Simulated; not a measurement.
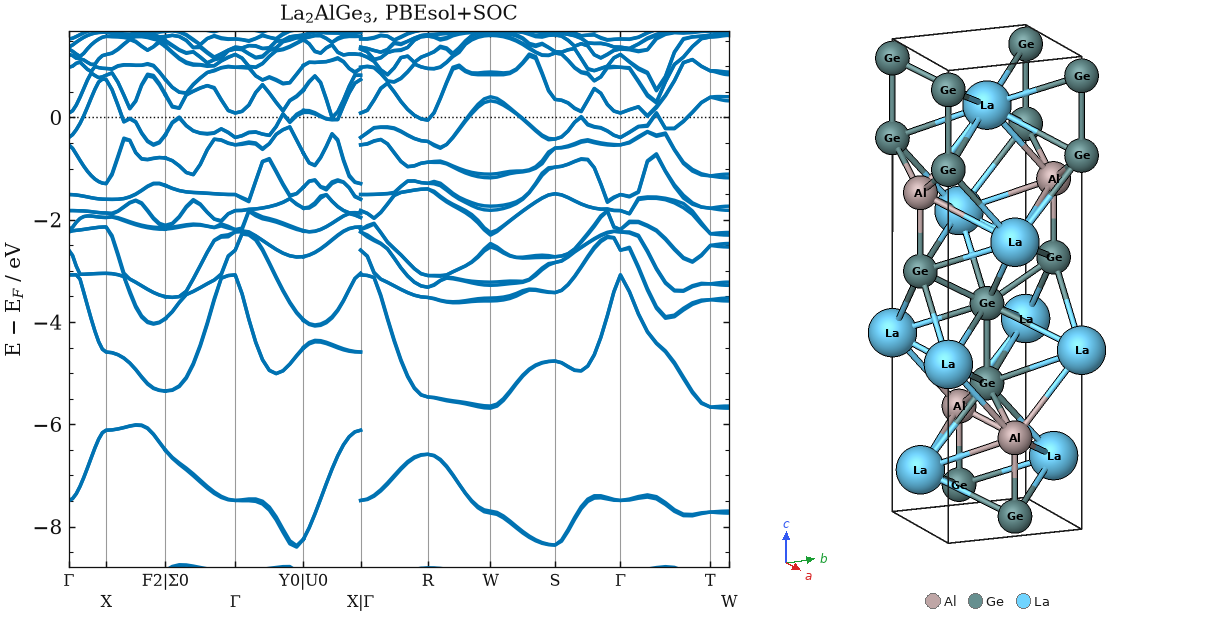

Band structure, beside the structure. Energies are counted from the Fermi level.

Input of the run:

```
crystal:
  lattice:
    - [-2.1635537898, 2.2280497835, 7.4873422724]
    - [2.1635537898, -2.2280497835, 7.4873422724]
    - [2.1635537898, 2.2280497835, -7.4873422724]
  atoms:
    - { symbol: Al, position: [0.291883, 0.791883, 0.5] }
    - { symbol: Ge, position: [0.040858, 0.040858, 0.0] }
    - { symbol: Ge, position: [0.209528, 0.209528, 0.0] }
    - { symbol: Ge, position: [0.458036, 0.958036, 0.5] }
    - { symbol: La, position: [0.621594, 0.621594, 0.0] }
    - { symbol: La, position: [0.878101, 0.378101, 0.5] }
basis:
  ecutwfc: 420
  ecutrho_ratio: 4
kpoints:
  mp_grid: { grid: [8, 8, 8] }
  band_path:
    path:
      - [[0.0, 0.0, 0.0], [-0.5, -0.5, 0.5], [-0.27087469, -0.72912531, 0.27087469]]
      - [[0.27087469, -0.27087469, -0.27087469], [0.0, 0.0, 0.0], [0.2721378, -0.2721378, 0.2721378]]
      - [[-0.2721378, -0.7278622, 0.7278622], [-0.5, -0.5, 0.5]]
      - [[0.0, 0.0, 0.0], [0.0, -0.5, 0.0], [0.25, -0.75, 0.25], [0.0, -0.5, 0.5], [0.0, 0.0, 0.0], [0.5, -0.5, 0.0], [0.25, -0.75, 0.25]]
    npoints: 10
hamiltonian:
  xc: pbesol
scf:
  occupations: { method: gaussian, width: 0.05 }
output:
  forces: true
  stress: true
  eigenvalues: true
  populations: true
  hubbard: { sites: [{ species: La, l: f }] }
  eigenstates:
    nscf_kmesh: { grid: [12, 12, 12] }
    de_dk: true
    e_range: [-2.5, 2.5]
  write_density: true
  write_potential: true
  elf: true
  volumetric_format: npy
magnetization:
  noncollinear: true
  spin_orbit: true
```

Launched with:
```bash
dft run input.yaml --threads 8 --pin off --max-ram 15360MiB --backend cpu --events-out ev --progress --plain --runs-dir out
```

Is there a gap at the Fermi level?

Answer. A metal: bands cross the Fermi level along this path.

Which levels at T lie nearest to the Fermi level?

Answer. At T the nearest levels lie 1.14 eV below and 0.40 eV above the Fermi level.

The PBEsol single point with spin-orbit coupling behind this (6 atoms in its input) took 4.9 min of wall time on 8 threads of Arm Neoverse V2, with a peak memory of 4.6 GiB. The host was shared, so the time is rough. The program was a development build.
